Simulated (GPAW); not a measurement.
# Near-edge structure at the K K edge of K2S (Cmcm), part 3 of 5

What does one-electron theory with a core hole give for the K K edge of K2S (Cmcm)?

GPAW 26.7.0; X-ray absorption from dipole matrix elements to empty bands, plane-wave PAW RPBE.

So far. Step 4 (Spectrum without a core hole, K atom 3): Main maxima below 28 eV (height): 2.5 eV (1.28), 7.8 eV (1.14), 15.1 eV (1.31) and 21.7 eV (1.18). 

### Step 6. Spectrum with FCH, K atom 1

The holes are 8.3 Å apart. In GPAW the data set carries the hole's charge, so charge=0 means a charged cell and charge=-1 a neutral one. The excited electron is left out and a uniform background balances the charge. After the field has converged, empty bands are computed with the density fixed and the dipole matrix elements are summed.

The input, xas.py:

```python
import numpy as np
from ase import Atoms
from ase.parallel import parprint, paropen
from gpaw import GPAW, PW, FermiDirac, Mixer, MixerDif, setup_paths
from gpaw.test import gen
setup_paths.insert(0, '.')
gen('K', name='fch1s', xcname='RPBE', corehole=(1, 0, 1), write_xml=True)
from gpaw.mpi import world
world.barrier()

atoms = Atoms('K12S6',
    cell=[[2.54698, 4.3858, -6.5294],
     [2.54698, -4.3858, -6.5294],
     [-5.09396, 0, -6.5294]],
    scaled_positions=[[0.83333333, 0.83333333, 0.83333333],
     [0.16666667, 0.16666667, 0.16666667],
     [0.5, 0.5, 0.5],
     [0, 0, 0],
     [0.33333333, 0.33333333, 0.33333333],
     [0.66666667, 0.66666667, 0.66666667],
     [0.75966667, 0.07366667, 0.41666667],
     [0.093, 0.407, 0.75],
     [0.42633333, 0.74033333, 0.08333333],
     [0.24033333, 0.92633333, 0.58333333],
     [0.57366667, 0.25966667, 0.91666667],
     [0.907, 0.593, 0.25],
     [0.07566667, 0.75766667, 0.41666667],
     [0.409, 0.091, 0.75],
     [0.74233333, 0.42433333, 0.08333333],
     [0.92433333, 0.24233333, 0.58333333],
     [0.25766667, 0.57566667, 0.91666667],
     [0.591, 0.909, 0.25]],
    pbc=True)
atoms.calc = calc = GPAW(legacy_gpaw=True, mode=PW(430), xc='RPBE', setups={0: 'fch1s'},
    kpts={'size': (3, 3, 3), 'gamma': True}, occupations=FermiDirac(0.02),
    charge=0, mixer=Mixer(0.1, 5, 50), maxiter=150,
    convergence={'density': 0.0001}, txt='scf.txt')
energy = atoms.get_potential_energy() + calc.get_reference_energy()
ef = calc.get_fermi_level()
out = dict(energy=energy, fermi=ef, forces=atoms.get_forces().tolist())
parprint(f'all-electron energy {energy:.4f} eV, Fermi level {ef:.4f} eV')
ev = np.array([[calc.get_eigenvalues(k, s) for k in range(len(calc.get_ibz_k_points()))] for s in range(calc.get_number_of_spins())])
out['homo'], out['lumo'], out['counts'] = ev[ev < ef].max(), ev[ev > ef].min(), sorted(set((ev < ef).sum((0, 2)).tolist()))
out['filled'] = (ev[:, 0] < ef).sum(1).tolist()

from ase.units import Ha
from gpaw.xas import dipole_matrix_elements
nb = int(calc.get_number_of_electrons() / 2) + 262
top, nb = nb, nb + 8 + nb // 12
nscf = calc.fixed_density(kpts={'size': (3, 3, 3), 'gamma': True}, nbands=nb,
    convergence={'bands': top, 'eigenstates': 1e-5}, maxiter=60, txt='nscf.txt')
cell = atoms.cell.array
ops = [cell.T @ U.T @ np.linalg.inv(cell.T) for U in nscf.wfs.kd.symmetry.op_scc]
filled = [72]  # bands filled in the ground state, by spin
E = np.arange(-6, 34, 0.1)
fwhm = np.interp(E, [4, 25], [0.9, 3.5])
Y, X, zero, highest = 0, 0, 1e9, 1e9
for spin in range(nscf.get_number_of_spins()):
    wfs = nscf.wfs
    A = dipole_matrix_elements(wfs.setups[0])
    eps = np.zeros((wfs.kd.nibzkpts, nb))
    d = np.zeros((3, A.shape[1], wfs.kd.nibzkpts, nb), complex)
    for kpt in wfs.kpt_u:
        if kpt.s == spin and 0 in kpt.P_ani:
            eps[kpt.k] = kpt.eps_n * Ha
            d[:, :, kpt.k] = (kpt.weight * wfs.nspins / 2) ** 0.5 * np.inner(A, kpt.P_ani[0])
    world.sum(eps)
    world.sum(d)
    T = np.einsum('amkn,bmkn->abkn', d, d.conj()).real
    T = sum(np.einsum('ai,ijkn,bj->abkn', R, T, R) for R in ops) / len(ops)
    empty = np.ones_like(eps, bool) & (np.arange(nb) >= filled[spin])
    zero, highest = min(zero, eps[empty].min()), min(highest, eps[:, top - 1].min())
    lines = [(eps, T, empty)] if spin == 0 else lines + [(eps, T, empty)]
for eps, T, empty in lines:
    f = np.einsum('aakn->akn', T).reshape(3, -1)
    x = eps.ravel() - zero
    w = np.interp(x, E, fwhm) / 2.35482
    g = np.exp(-0.5 * ((E[:, None] - x) / w) ** 2) / (w * (2 * np.pi) ** 0.5)
    Y = Y + (f * empty.ravel()) @ g.T
    X = X + (f * ~empty.ravel()) @ g.T
out.update(E=E.round(2).tolist(), xas=Y.tolist(), xes=X.tolist(), zero=zero, valid=highest - zero, nk=len(eps), nb=nb)
for i in range(0, len(E), 10):
    parprint(f'{E[i]:7.2f}', *(f'{v:10.3e}' for v in Y[:, i]))
import json
with paropen('out.json', 'w') as f:
    json.dump(out, f)
```

Started as:

```console
$ OMP_NUM_THREADS=1 mpirun -n 4 gpaw python xas.py
```

Numbers of over 12 decimals in the logs are rounded to 6 here.

The log of the run:

```text
Input parameters:
  convergence: {density: 0.0001}
  kpts: {gamma: True,
         size: (3, 3, 3)}
  maxiter: 150
  mixer: {backend: pulay,
          beta: 0.1,
          method: separate,
          nmaxold: 5,
          weight: 50}
  mode: {ecut: 430.0,
         name: pw}
  occupations: {fixmagmom: False,
                name: fermi-dirac,
                width: 0.02}
  setups: {0: fch1s}
  xc: RPBE

Initialize ...

[... PAW data sets ...]

Reference energy: -258177.368030  # eV

Spin-paired calculation

[... convergence settings ...]
Symmetries present (total): 1
  [... symmetry matrices ...]

27 k-points: 3 x 3 x 3 Monkhorst-Pack grid
14 k-points in the irreducible part of the Brillouin zone
       k-points in crystal coordinates                weights
   0:     0.00000000    0.00000000    0.00000000          1/27
   1:     0.00000000    0.00000000    0.33333333          2/27
   2:     0.00000000    0.33333333   -0.33333333          2/27
   3:     0.00000000    0.33333333    0.00000000          2/27
   4:     0.00000000    0.33333333    0.33333333          2/27
   5:     0.33333333   -0.33333333   -0.33333333          2/27
   6:     0.33333333   -0.33333333    0.00000000          2/27
   7:     0.33333333   -0.33333333    0.33333333          2/27
   8:     0.33333333    0.00000000   -0.33333333          2/27
   9:     0.33333333    0.00000000    0.00000000          2/27
          ...
  13:     0.33333333    0.33333333    0.33333333          2/27

Wave functions: Plane wave expansion
  Cutoff energy: 430.000 eV
  Number of coefficients (min, max): 8823, 8885
  Pulay-stress correction: 0.000000 eV/Ang^3 (de/decut=0.000000)
  Using FFTW library
  Wavefunction extrapolation:
    Improved wavefunction reuse through dual PAW basis

Occupation numbers: Fermi-Dirac:
  width: 0.0200  # eV

Eigensolver
   Davidson(niter=2)

Densities:
  Coarse grid: 40*40*40 grid
  Fine grid: 80*80*80 grid
  Total Charge: 1.000000

Density mixing:
  Method: separate
  Backend: pulay
  Linear mixing parameter: 0.1
  old densities: 5
  Width of damping distribution: 1.1
  Damping of long wavelength oscillations: 50

[... Hamiltonian set-up ...]
Number of atoms: 18
Number of atomic orbitals: 84
Number of bands in calculation: 84
Number of valence electrons: 144
Bands to converge: occupied

... initialized

Initializing position-dependent things.

Density initialized from atomic densities
Creating initial wave functions:
  84 bands from LCAO basis set

               K

               K

               K
                 K
          S           S
        K           K
             S
               K S
          K           K
        S           S
             K
               K

               K

Atomic positions and initial magnetic moments

Positions:
   0 K      0.000000   -0.000000  -16.323500    ( 0.0000,  0.0000,  0.0000)
   1 K      0.000000    0.000000   -3.264700    ( 0.0000,  0.0000,  0.0000)
   2 K      0.000000    0.000000   -9.794100    ( 0.0000,  0.0000,  0.0000)
   3 K      0.000000    0.000000    0.000000    ( 0.0000,  0.0000,  0.0000)
   4 K     -0.000000   -0.000000   -6.529400    ( 0.0000,  0.0000,  0.0000)
   5 K     -0.000000    0.000000  -13.058800    ( 0.0000,  0.0000,  0.0000)
   6 K      0.000000    3.008659   -8.161750    ( 0.0000,  0.0000,  0.0000)
[...]
15 S     -0.000000    2.991116  -11.426450    ( 0.0000,  0.0000,  0.0000)
  16 S     -2.546980   -1.394684  -11.426450    ( 0.0000,  0.0000,  0.0000)
  17 S      2.546980   -1.394684  -11.426450    ( 0.0000,  0.0000,  0.0000)

Unit cell:
           periodic     x           y           z      points  spacing
  1. axis:    yes    2.546980    4.385800   -6.529400    40     0.1773
  2. axis:    yes    2.546980   -4.385800   -6.529400    40     0.1773
  3. axis:    yes   -5.093960    0.000000   -6.529400    40     0.1780

  Lengths:   8.267733   8.267733   8.281394
  Angles:   64.330713  64.330713  64.074687

Effective grid spacing dv^(1/3) = 0.1898

iter:   1   -71.683886
iter:   2   -67.997270   -1.27  -1.11
iter:   3   -62.631832   -0.94  -1.20
iter:   4   -62.525838   -1.80  -1.44
iter:   5   -62.781530   -2.17  -1.52
iter:   6   -62.540171   -2.03  -1.83
iter:   7   -62.522425   -2.78  -2.27
iter:   8   -62.514306c  -3.95  -2.40
iter:   9   -62.512801c  -3.84  -2.69
iter:  10   -62.512793c  -5.04  -3.04
iter:  11   -62.512878c  -5.47  -3.24
iter:  12   -62.512983c  -6.14  -3.30
iter:  13   -62.513049c  -5.86  -3.40
iter:  14   -62.513054c  -7.02  -3.65
iter:  15   -62.513063c  -6.42  -3.70
iter:  16   -62.513062c  -6.59  -4.08c
iter:  17   -62.513061c  -7.76c -4.41c

Converged after 17 iterations.

Dipole moment: (0.002673, -0.008552, -2.610416) |e|*Ang

Energy contributions relative to reference atoms: (reference = -258177.368030)

Kinetic:        +44.760480
Potential:      -26.368440
External:        +0.000000
XC:             -72.779612
Entropy (-ST):   -0.000000
Local:           -8.125489
SIC:             +0.000000
--------------------------
Free energy:    -62.513061
Extrapolated:   -62.513061

Showing only first 2 kpts
 Kpt  Band  Eigenvalues  Occupancy
  0    70      3.70204    2.00000
  0    71      4.28508    2.00000
  0    72      6.51949    0.00000
  0    73      7.26674    0.00000

  1    70      3.75817    2.00000
  1    71      4.04774    2.00000
  1    72      6.81219    0.00000
[...]
Fermi level: 4.73921

Gap: 2.234 eV
Transition (v -> c):
  (s=0, k=0, n=71, [0.00, 0.00, 0.00]) -> (s=0, k=0, n=72, [0.00, 0.00, 0.00])
No difference between direct/indirect transitions

Forces in eV/Ang:
  0 K    -0.00001    0.00000   -0.00001
  1 K     0.00447    0.00044    0.00223
  2 K    -0.00447   -0.00044   -0.00223
  3 K     0.00249    0.00302   -0.31686
  4 K    -0.00000   -0.00000   -0.00000
  5 K    -0.00249   -0.00302    0.31686
  6 K     0.24154   -0.91271    0.11255
[...]
15 S    -0.61199   -0.42450    0.33396
 16 S    -0.00813   -1.35459    0.30329
 17 S     0.62001   -0.43503    0.33270
Scalar-relativistic atomic RPBE calculation for K (Potassium, Z=19)
Core hole in 1s state (1s occupation: 1.0)
600 radial gridpoints.
|------------------------------------------------|
|------------------------------------------------|
[... the atom generator's iteration count ...]

Energy contributions:
-------------------------
Kinetic:     +470.973899
XC:           -27.951628
Potential:   -911.783143
-------------------------
Total:       -468.760873

state      eigenvalue         ekin         rmax
-----------------------------------------------
1s^1.0 :  -137.457512   179.065617        0.052
2s^2.0 :   -15.008419    31.298374        0.307
2p^6.0 :   -12.567239    30.925122        0.248
3s^2.0 :    -1.934122     6.050580        1.011
3p^6.0 :    -1.290120     5.144840        1.050
4s^1.0 :    -0.321448     0.790603        3.219
-----------------------------------------------
(units: Bohr and Hartree)

Generating PAW setup
Kinetic energy of the core from tauc = 428.859081
Cutoffs:
rc(s)=2.120
rc(p)=2.090
rc(d)=1.770
rc(vbar)=2.070
rc(comp)=2.090
rc(nct)=2.120

Kinetic energy of the core states: 427.213096
Charge: 1.0
Core electrons: 9.0
Valence electrons: 9.0
Pseudo-core charge: 0.000153
Shape function alpha=2.289
Pseudo-electron charge 6.230775
state    eigenvalue         norm
--------------------------------
3s(2) :    -1.934122     0.853706
4s(1) :    -0.321448     0.980372
3p(6) :    -1.290120     0.590473
*p    :    -0.290120
*d    :     0.000000
--------------------------------

Diagonalizing with gridspacing h=0.050

state   all-electron     PAW
-------------------------------
3s:      -1.934122    -1.934811
3p:      -1.290120    -1.291713
*d:                   -0.304939
*f:                   -0.037346
-------------------------------
all-electron energy -258239.8811 eV, Fermi level 4.7392 eV
[...]
31.00  1.028e-06  1.084e-06  1.286e-06
  32.00  1.123e-06  1.159e-06  1.377e-06
  33.00  1.075e-06  1.096e-06  1.326e-06
```

Elapsed: 10 min, on 4 MPI ranks of Arm Neoverse V2, shared host; peak memory 0.8 GiB; 42 min of CPU time.

The K K spectrum, K atom 1, full core hole (charged cell) (energy from the lowest empty level; intensity scaled to a mean of 1 over the first 20 eV; polarised curves are means over the symmetry-equivalent atoms):

| E (eV) | isotropic | ε ∥ x | ε ∥ y | ε ∥ z |
| --- | --- | --- | --- | --- |
| -2.0 | 0.00 | 0.00 | 0.00 | 0.00 |
| -0.5 | 0.00 | 0.00 | 0.00 | 0.00 |
| 1.0 | 0.12 | 0.05 | 0.05 | 0.25 |
| 2.5 | 2.38 | 1.78 | 2.13 | 3.23 |
| 4.0 | 1.81 | 2.23 | 1.97 | 1.25 |
| 5.5 | 0.66 | 0.94 | 0.89 | 0.15 |
| 7.0 | 0.38 | 0.38 | 0.43 | 0.34 |
| 8.5 | 0.67 | 0.70 | 0.62 | 0.69 |
| 10.0 | 0.92 | 0.97 | 0.98 | 0.81 |
| 11.5 | 0.80 | 0.71 | 0.72 | 0.96 |
| 13.0 | 1.09 | 1.07 | 1.12 | 1.07 |
| 14.5 | 1.18 | 1.07 | 1.20 | 1.27 |
| 16.0 | 1.30 | 1.12 | 1.18 | 1.59 |
| 17.5 | 1.13 | 1.13 | 1.09 | 1.17 |
| 19.0 | 0.90 | 1.01 | 0.93 | 0.75 |
| 20.5 | 0.74 | 0.80 | 0.74 | 0.69 |
| 22.0 | 0.76 | 0.81 | 0.72 | 0.74 |
| 23.5 | 0.89 | 0.95 | 0.90 | 0.82 |
| 25.0 | 0.92 | 0.95 | 1.01 | 0.81 |
| 26.5 | 0.85 | 0.83 | 0.95 | 0.77 |
| 28.0 | 0.82 | 0.73 | 0.87 | 0.86 |

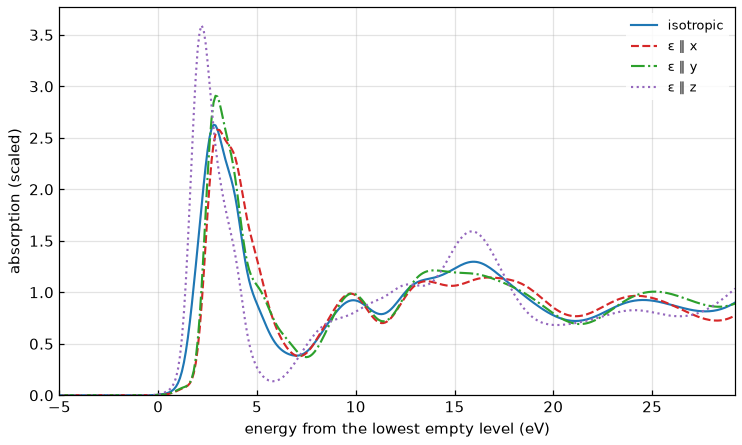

The K K edge, K atom 1, full core hole (charged cell): main maxima at 2.8, 16.0 and 24.5 eV.

Main maxima below 28 eV (height): 2.8 eV (2.63), 9.9 eV (0.92), 16.0 eV (1.30) and 24.5 eV (0.93). 

The hole costs E(hole) − E(ground) = 3618.61 eV, and the lowest empty level of the hole cell on the spectrum's mesh lies at 6.52 eV, which puts the zero at 3625.13 eV. One term is added: -19.86 eV, since the hole is spin-paired here and a spin-polarised one costs that much less in the free atom (computed apart). The photon energy is then 3605.27 eV. The tabulated edge of the element is 3608.4 eV. The functional and the charged cell's background leave an error of a few eV in such absolute values.

### Step 7. Spectrum with FCH, K atom 3

The holes are 8.3 Å apart. The excited electron is left out and a uniform background balances the charge. After the field has converged, empty bands are computed with the density fixed and the dipole matrix elements are summed.

xas.py, as its differences from that of step 6:

```diff
@@ -33,3 +33,3 @@
     pbc=True)
-atoms.calc = calc = GPAW(legacy_gpaw=True, mode=PW(430), xc='RPBE', setups={0: 'fch1s'},
+atoms.calc = calc = GPAW(legacy_gpaw=True, mode=PW(430), xc='RPBE', setups={6: 'fch1s'},
     kpts={'size': (3, 3, 3), 'gamma': True}, occupations=FermiDirac(0.02),
@@ -59,3 +59,3 @@
     wfs = nscf.wfs
-    A = dipole_matrix_elements(wfs.setups[0])
+    A = dipole_matrix_elements(wfs.setups[6])
     eps = np.zeros((wfs.kd.nibzkpts, nb))
@@ -63,5 +63,5 @@
     for kpt in wfs.kpt_u:
-        if kpt.s == spin and 0 in kpt.P_ani:
+        if kpt.s == spin and 6 in kpt.P_ani:
             eps[kpt.k] = kpt.eps_n * Ha
-            d[:, :, kpt.k] = (kpt.weight * wfs.nspins / 2) ** 0.5 * np.inner(A, kpt.P_ani[0])
+            d[:, :, kpt.k] = (kpt.weight * wfs.nspins / 2) ** 0.5 * np.inner(A, kpt.P_ani[6])
     world.sum(eps)
```

The log of the run:

```text
Input parameters:
  convergence: {density: 0.0001}
  kpts: {gamma: True,
         size: (3, 3, 3)}
  maxiter: 150
  mixer: {backend: pulay,
          beta: 0.1,
          method: separate,
          nmaxold: 5,
          weight: 50}
  mode: {ecut: 430.0,
         name: pw}
  occupations: {fixmagmom: False,
                name: fermi-dirac,
                width: 0.02}
  setups: {6: fch1s}
  xc: RPBE

Initialize ...

[...]
*p    :    -0.290120
*d    :     0.000000
--------------------------------

Diagonalizing with gridspacing h=0.050

state   all-electron     PAW
-------------------------------
3s:      -1.934122    -1.934811
3p:      -1.290120    -1.291713
*d:                   -0.304939
*f:                   -0.037346
-------------------------------
all-electron energy -258241.1495 eV, Fermi level 4.8442 eV
[...]
32.00  9.919e-07  8.972e-07  9.384e-07
  33.00  8.380e-07  7.439e-07  8.879e-07
[key lines of the parts left out:]
Converged after 17 iterations.
Dipole moment: (-0.097024, 0.690067, 0.217719) |e|*Ang
Free energy:    -63.781491
Fermi level: 4.84416
```

Elapsed: 11 min, on 4 MPI ranks; peak memory 0.8 GiB; 42 min of CPU time.

The K K spectrum, K atom 3, full core hole (charged cell) (energy from the lowest empty level; intensity scaled to a mean of 1 over the first 20 eV; polarised curves are means over the symmetry-equivalent atoms):

| E (eV) | isotropic | ε ∥ x | ε ∥ y | ε ∥ z |
| --- | --- | --- | --- | --- |
| -2.0 | 0.00 | 0.00 | 0.00 | 0.00 |
| -0.5 | 0.01 | 0.01 | 0.02 | 0.00 |
| 1.0 | 0.68 | 1.04 | 0.93 | 0.08 |
| 2.5 | 1.46 | 1.34 | 0.82 | 2.22 |
| 4.0 | 1.02 | 1.03 | 0.84 | 1.19 |
| 5.5 | 0.90 | 0.90 | 0.93 | 0.87 |
| 7.0 | 0.70 | 0.54 | 0.56 | 1.00 |
| 8.5 | 1.04 | 0.85 | 1.08 | 1.18 |
| 10.0 | 1.10 | 1.12 | 1.40 | 0.78 |
| 11.5 | 1.00 | 1.02 | 1.19 | 0.80 |
| 13.0 | 1.09 | 1.23 | 1.10 | 0.95 |
| 14.5 | 1.25 | 1.51 | 1.24 | 1.00 |
| 16.0 | 1.08 | 1.06 | 0.91 | 1.28 |
| 17.5 | 0.95 | 0.72 | 0.68 | 1.44 |
| 19.0 | 0.93 | 0.91 | 0.91 | 0.97 |
| 20.5 | 1.01 | 1.09 | 1.13 | 0.82 |
| 22.0 | 1.04 | 1.09 | 1.20 | 0.83 |
| 23.5 | 0.96 | 0.97 | 1.13 | 0.80 |
| 25.0 | 0.89 | 0.84 | 1.02 | 0.81 |
| 26.5 | 0.90 | 0.81 | 0.98 | 0.90 |
| 28.0 | 0.92 | 0.84 | 0.95 | 0.99 |

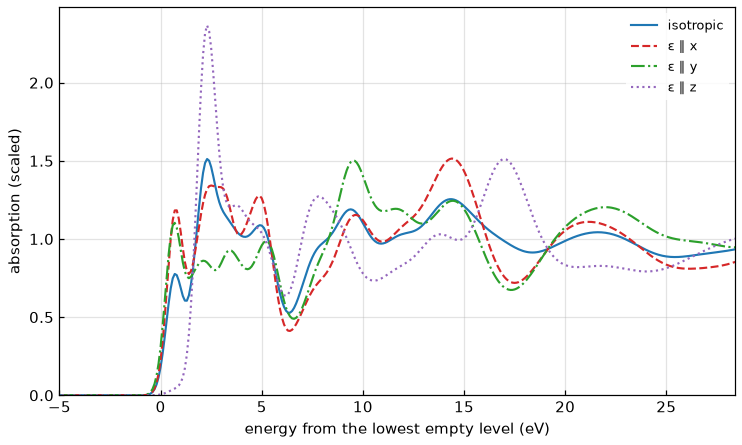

The K K edge, K atom 3, full core hole (charged cell): main maxima at 2.3, 9.4 and 14.3 eV.

Main maxima below 27 eV (height): 0.7 eV (0.78), 2.3 eV (1.51), 4.9 eV (1.09), 9.4 eV (1.19), 14.3 eV (1.25) and 21.6 eV (1.04). 

The hole costs E(hole) − E(ground) = 3617.34 eV, and the lowest empty level of the hole cell on the spectrum's mesh lies at 7.22 eV, which puts the zero at 3624.56 eV. With the free-atom term of -19.86 eV for this edge, the photon energy is 3604.70 eV.

### Step 8. Excitation energy, K atom 1

With the excited electron kept in the cell the system stays neutral, and the energy difference is an excitation energy by itself. In a small cell that electron takes up a good share of the lowest empty band, or all of one, which shifts the value from the true onset.

Changed against the first core-hole run: core hole to XCH, with the smearing that suits a partly filled band.

The input, scf.py:

```python
import numpy as np
from ase import Atoms
from ase.parallel import parprint, paropen
from gpaw import GPAW, PW, FermiDirac, Mixer, MixerDif, setup_paths
from gpaw.test import gen
setup_paths.insert(0, '.')
gen('K', name='fch1s', xcname='RPBE', corehole=(1, 0, 1), write_xml=True)
from gpaw.mpi import world
world.barrier()

atoms = Atoms('K12S6',
    cell=[[2.54698, 4.3858, -6.5294],
     [2.54698, -4.3858, -6.5294],
     [-5.09396, 0, -6.5294]],
    scaled_positions=[[0.83333333, 0.83333333, 0.83333333],
     [0.16666667, 0.16666667, 0.16666667],
     [0.5, 0.5, 0.5],
     [0, 0, 0],
     [0.33333333, 0.33333333, 0.33333333],
     [0.66666667, 0.66666667, 0.66666667],
     [0.75966667, 0.07366667, 0.41666667],
     [0.093, 0.407, 0.75],
     [0.42633333, 0.74033333, 0.08333333],
     [0.24033333, 0.92633333, 0.58333333],
     [0.57366667, 0.25966667, 0.91666667],
     [0.907, 0.593, 0.25],
     [0.07566667, 0.75766667, 0.41666667],
     [0.409, 0.091, 0.75],
     [0.74233333, 0.42433333, 0.08333333],
     [0.92433333, 0.24233333, 0.58333333],
     [0.25766667, 0.57566667, 0.91666667],
     [0.591, 0.909, 0.25]],
    pbc=True)
atoms.calc = calc = GPAW(legacy_gpaw=True, mode=PW(430), xc='RPBE', setups={0: 'fch1s'},
    kpts={'size': (3, 3, 3), 'gamma': True}, occupations=FermiDirac(0.04),
    charge=-1, mixer=Mixer(0.1, 5, 50), maxiter=150,
    convergence={'density': 0.0001}, txt='scf.txt')
energy = atoms.get_potential_energy() + calc.get_reference_energy()
ef = calc.get_fermi_level()
out = dict(energy=energy, fermi=ef, forces=atoms.get_forces().tolist())
parprint(f'all-electron energy {energy:.4f} eV, Fermi level {ef:.4f} eV')
ev = np.array([[calc.get_eigenvalues(k, s) for k in range(len(calc.get_ibz_k_points()))] for s in range(calc.get_number_of_spins())])
out['homo'], out['lumo'], out['counts'] = ev[ev < ef].max(), ev[ev > ef].min(), sorted(set((ev < ef).sum((0, 2)).tolist()))
out['filled'] = (ev[:, 0] < ef).sum(1).tolist()
import json
with paropen('out.json', 'w') as f:
    json.dump(out, f)
```

Started as:

```console
$ OMP_NUM_THREADS=1 mpirun -n 4 gpaw python scf.py
```

The log of the run:

```text
Input parameters:
  charge: -1
  convergence: {density: 0.0001}
  kpts: {gamma: True,
         size: (3, 3, 3)}
  maxiter: 150
  mixer: {backend: pulay,
          beta: 0.1,
          method: separate,
          nmaxold: 5,
          weight: 50}
  mode: {ecut: 430.0,
         name: pw}
  occupations: {fixmagmom: False,
                name: fermi-dirac,
                width: 0.04}
  setups: {0: fch1s}
  xc: RPBE

[...]
3s(2) :    -1.934122     0.853706
4s(1) :    -0.321448     0.980372
3p(6) :    -1.290120     0.590473
*p    :    -0.290120
*d    :     0.000000
--------------------------------

Diagonalizing with gridspacing h=0.050

state   all-electron     PAW
-------------------------------
3s:      -1.934122    -1.934811
3p:      -1.290120    -1.291713
*d:                   -0.304939
*f:                   -0.037346
-------------------------------
all-electron energy -258232.8605 eV, Fermi level 7.3084 eV
[key lines of the parts left out:]
Converged after 21 iterations.
Dipole moment: (0.003745, 0.003900, -1.277129) |e|*Ang
Free energy:    -55.511290
Fermi level: 7.30837
```

Run time: 1.9 min. Hardware: 4 MPI ranks; peak memory 0.38 GiB; 7.4 min of CPU time.

The total-energy difference is 3625.63 eV. With the free-atom term of -19.86 eV for this edge, the photon energy is 3605.77 eV.

(Part 3 of 5 ends here.)

[Banner, clock and machine lines of the logs are left out without a mark of their own.]

[Logs are printed without paths, hosts, clocks, repeated set-up lines and the standing remarks that a program may print on its own settings, such as how far it seeks lower states.]

[Hosts, paths, dates, database ids (printed as entryN), source tags and the programs' standing remarks are cut or masked in the printed files.]

[Lists of maxima count a maximum above −3 eV only where it reaches 4 % of the highest in the window and stands out from its surroundings by 2 % of it (1.5 % where it reaches 55 %); shoulders and weaker maxima are passed over, and of the rest the first, up to two pre-edge ones and the few strongest are named.]
